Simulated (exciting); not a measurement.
# X-ray absorption near the Mg K edge of MgTe from the Bethe–Salpeter equation

MgTe (space group F4̄3m, No. 216); a = 6.464 Å. The absorbing Mg atom has four Te at 2.80 Å as nearest neighbours. The Mg K edge comes from the Bethe–Salpeter equation on PBEsol bands in exciting, an all-electron program, with 25 empty bands on 4 × 4 × 4 k-points and a Lorentzian half width of 0.45 eV. The curves differ in how much of the interaction between the excited electron and the core hole they keep.

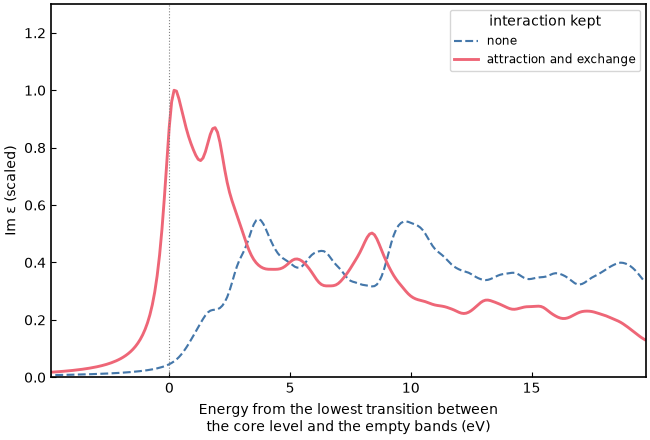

In the range drawn the curve without any interaction is highest at 3.7 and 9.8 eV, the one with the full interaction at 0.2 eV. Of the absorption drawn, the part below 3 eV rises from 9 to 38 %: the attraction between the electron and the hole moves weight down. The first bright line lies within 0.1 eV of the plot's zero. On 64 k-points such energies aren't converged. Fine structure above the first lines is partly a ripple of the mesh. This is not the usual form of MgTe, which has the space group P6₃mc.

Values given without a source come from calculations.

Measured cost of this study's runs, whether or not they are used above (exciting, PBEsol, LAPW, MgTe, 2 atoms, k-mesh 4×4×4), on shared hosts:

| run | empty bands | hardware | runs | wall time |
| --- | --- | --- | --- | --- |
| SCF | – | 4 MPI ranks of Intel Xeon at 2.50GHz (Skylake/Cascade Lake) | 2 | 34 to 36 s each |
| core-level BSE | 25 | 4 MPI ranks of Intel Xeon at 2.50GHz (Skylake/Cascade Lake) | 1 | 18 min |
| independent-particle core spectrum, from stored matrix elements | 25 | 4 threads of Intel Xeon at 2.50GHz (Skylake/Cascade Lake) | 1 | 3 s |

Each time is that of one step. Some steps read the files of earlier runs, which need not all be listed here.
